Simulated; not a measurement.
# GeH2Cl2 (singlet): trial inputs and their diagnosis at a displaced geometry (v1)

2 inputs are run for GeH2Cl2 (singlet) as typed; the log has to tell whether the result can be used and what must change.

Computed with an electronic-structure code, Gaussian basis. Level: the settings change from run to run.

11 further runs of the same task are left out: 5 that didn't finish, 6 set aside as unsound or not needed.

## Step 1: The system

The geometry is a PBE0/def2-TZVP stationary point (not a proven minimum) with its atoms shifted at random (size 0.040 Å). No spin-orbit coupling is included. The filled d shell of Ge may be among the frozen orbitals whatever the setting's name suggests; the logs give the count.

5 atoms, charge 0, spin multiplicity 1.

Atoms are counted from 1 here; the program's logs count them from 0.

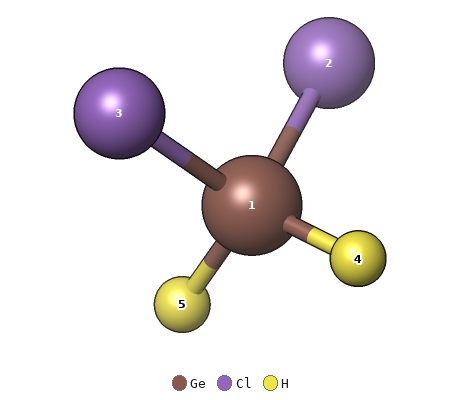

The structure; germanium brown, chlorine purple, hydrogen yellow; atoms are numbered from 1 in the order of the file.

## Step 2: Input 1

Contents of in.yaml:

```yaml
crystal:
  periodic: [false, false, false]
  atoms:
    - {symbol: Ge, position_ang: [-0.010212, -0.605441, 0.016500]}
    - {symbol: Cl, position_ang: [-0.011045, 0.631235, -1.729823]}
    - {symbol: Cl, position_ang: [0.036919, 0.690545, 1.697904]}
    - {symbol: H, position_ang: [1.228837, -1.437649, -0.007464]}
    - {symbol: H, position_ang: [-1.402939, -1.421469, -0.058953]}
basis:
  gaussian: {orbitals: def2-mTZVP}
correlation: {method: sc_nevpt2, electrons: outside_noble_gas, active_space: {window: {electrons: 2, orbitals: 2}, places: [1, 2]}}
accuracy: high
scf: {lower_state_search: light}
```

Run with:

```
$ dft run in.yaml --threads 1 --pin off --events-out ev --progress --plain --max-ram 2393MiB
```

Log:

```text
Error: invalid value for `correlation.active_space`: name one of window, places and ras
```

It took 0.07 s on 1 thread of Intel Xeon at 2.50GHz, shared host.

**Diagnosis.** The run was refused. The active space is defined twice. To mend it, keep one definition.

## Step 3: Input 2

Contents of in.yaml:

```yaml
crystal:
  periodic: [false, false, false]
  atoms:
    - {symbol: Ge, position_ang: [0.288955, 0.631235, -1.729823]}
    - {symbol: Cl, position_ang: [-0.011045, 0.631235, -1.729823]}
    - {symbol: Cl, position_ang: [0.036919, 0.690545, 1.697904]}
    - {symbol: H, position_ang: [1.228837, -1.437649, -0.007464]}
    - {symbol: H, position_ang: [-1.402939, -1.421469, -0.058953]}
basis:
  gaussian: {orbitals: 6-31G}
magnetization: {spin_polarized: false}
hamiltonian: {xc: {name: PBE}}
correlation: {method: bccd_t, electrons: outside_noble_gas}
scf: {lower_state_search: light}
```

The command is unchanged.

Log:

```text
Functional definition: PBE
  name "PBE"
  cite "Perdew, Burke & Ernzerhof, Phys. Rev. Lett. 77, 3865 (1996) doi:10.1103/PhysRevLett.77.3865"
  parent pbe
  parameter kappa = 0.804
  parameter beta = 0.06672455060314922
  exchange = pbe_x(kappa = kappa, mu = beta*pi^2/3)
  correlation = pbe_c(beta = beta)
629 factors; integrals over basis functions are off by at most 1.8e-4 eV
mean field evaluation 1: about -76992.6360 eV, gradient 1.3e2 eV
mean field evaluation 2: about -76992.5895 eV, gradient 1.3e2 eV
mean field evaluation 4: about -76807.4342 eV, gradient 1.5e2 eV
mean field evaluation 8: about -77004.2383 eV, gradient 1.7e0 eV
mean field evaluation 16: about -77004.2963 eV, gradient 1.5e-6 eV
mean field evaluation 32: about -76997.9471 eV, gradient 1.8e1 eV
mean field evaluation 64: about -77002.9814 eV, gradient 6.1e0 eV
mean field evaluation 96: about -76973.3268 eV, gradient 6.0e1 eV
a density is far from that of the atoms, so the factors are made again for it
723 factors; integrals over basis functions are off by at most 1.2e-4 eV
mean field evaluation 128: about -76955.1282 eV, gradient 7.7e1 eV
mean field evaluation 160: about -77003.8123 eV, gradient 1.8e0 eV
mean field evaluation 192: about -76981.4688 eV, gradient 1.3e2 eV
mean field -77004.29609447 eV, -2829.8556860851 hartree, gradient 2.1e-6 eV, S^2 0.000000; 5 other end points of the search recorded, 0 dependent functions left out; unrestricted orbitals would lower it
unrestricted determinant -76932.03927162 eV, -2827.2002968229 hartree, S^2 1.0590
24 core orbitals not correlated, not the lowest: weight in the atoms' cores, before any rotation towards them, 0.197 or more for the frozen orbitals, at most 0.197 for the correlated occupied ones
reference -76927.41962020 eV, -2827.0305277646 hartree; 10, 10 occupied and 25, 25 virtual orbitals, 723 factors
second order -4.85204729 eV of doubles, -0.74795551 eV of singles
cycle   1  -5.35922886 eV  change   -4.4e-1 eV  update   2.0e-1
cycle   2  -6.04945458 eV  change   -6.9e-1 eV  update   1.3e-1
cycle   3  -6.16097701 eV  change   -1.1e-1 eV  update   8.9e-2
cycle   4  -6.45029542 eV  change   -2.9e-1 eV  update   7.6e-2
cycle   5  -6.50591339 eV  change   -5.6e-2 eV  update   5.8e-2
cycle   6  -6.66532543 eV  change   -1.6e-1 eV  update   5.5e-2
cycle   7  -6.69786574 eV  change   -3.3e-2 eV  update   4.6e-2
cycle   8  -7.06119496 eV  change   -3.6e-1 eV  update   4.2e-2
cycle   9  -7.01204318 eV  change    4.9e-2 eV  update   3.2e-2
cycle  10  -6.79880638 eV  change    2.1e-1 eV  update   2.5e-2
cycle  11  -6.83471287 eV  change   -3.6e-2 eV  update   2.8e-2
cycle  12  -6.92071635 eV  change   -8.6e-2 eV  update   2.4e-2
cycle  13  -6.99396962 eV  change   -7.3e-2 eV  update   1.2e-2
cycle  14  -6.95186624 eV  change    4.2e-2 eV  update   3.6e-3
cycle  15  -7.02006175 eV  change   -6.8e-2 eV  update   6.9e-3
cycle  16  -6.99285379 eV  change    2.7e-2 eV  update   4.4e-3
cycle  17  -6.99096836 eV  change    1.9e-3 eV  update   1.3e-3
cycle  18  -6.99698866 eV  change   -6.0e-3 eV  update   1.3e-3
cycle  19  -6.99516270 eV  change    1.8e-3 eV  update   4.4e-4
cycle  20  -6.99669804 eV  change   -1.5e-3 eV  update   4.5e-4
cycle  21  -6.99699361 eV  change   -3.0e-4 eV  update   2.5e-4
cycle  22  -6.99697307 eV  change    2.1e-5 eV  update   1.6e-4
cycle  23  -6.99691306 eV  change    6.0e-5 eV  update   9.4e-5
cycle  24  -6.99682642 eV  change    8.7e-5 eV  update   5.2e-5
cycle  25  -6.99682869 eV  change   -2.3e-6 eV  update   2.9e-5
cycle  26  -6.99681192 eV  change    1.7e-5 eV  update   1.8e-5
cycle  27  -6.99680561 eV  change    6.3e-6 eV  update   1.0e-5
perturbative correction -0.20948711 eV, -0.0076985093 hartree
WARN: these amplitudes may be one of several solutions (largest doubles amplitude 0.54, level shift 1.84 eV)
Total energy: -76934.62591293 eV, -2827.2953541376 hartree
```

Wall time 36 s (1 thread of Intel Xeon at 2.50GHz, shared host).

Diagnosis: The run converged, which proves nothing about the input. One atom lies on top of another. The shortest distance is 0.30 Å, against 1.49 Å in the geometry of step 1. Its energy belongs to another geometry. To mend it, restore its position.

## Step 4: How the runs ended

| input | level | ended | cause | time |
| --- | --- | --- | --- | --- |
| 1 | NEVPT2(2,2)/def2-mTZVP | refused | the active space is defined twice | 0.07 s |
| 2 | BCCD(T)/6-31G | converged | one atom lies on top of another | 36 s |

1 refused, 1 converged. The input that converges on a wrong geometry or spin is the dangerous one: no error points at it, so geometry and ⟨S²⟩ have to be checked.
